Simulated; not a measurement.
# Counting the atoms in a cell of ZrCu

ZrCu in the orthorhombic space group Pmma; a = 4.461 Å, b = 3.113 Å and c = 4.801 Å. Cell and atoms were relaxed with PBEsol.

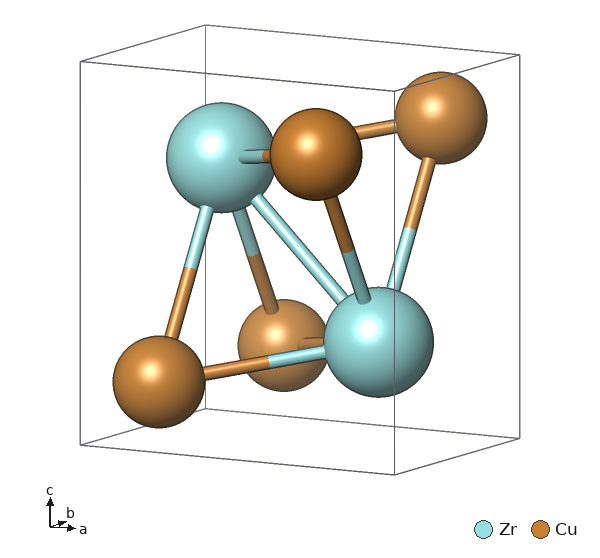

The picture shows more atoms than one cell owns: a corner is shared by eight cells, an edge by four and a face by two. That gives:

| element | place | drawn | share of each | atoms |
| --- | --- | --- | --- | --- |
| Zr | inside | 2 | 1 | 2 |
| Cu | on a face | 4 | 1/2 | 2 |

So the cell holds 2 Zr and 2 Cu, which is two formula units of ZrCu.

Its volume is 66.67 Å³ and the atoms in it weigh 309.54 u, so the density is 309.54 × 1.6605 / 66.67 = 7.71 g/cm³.

The run says nothing on whether this crystal structure is the stable one.

Cost of the run (cell relaxation, PBEsol, ZrCu, 4 atoms, k-mesh 14×10×10, cutoff 420 eV): 2.4 min of wall time on 4 threads of Arm Neoverse V1, shared host.
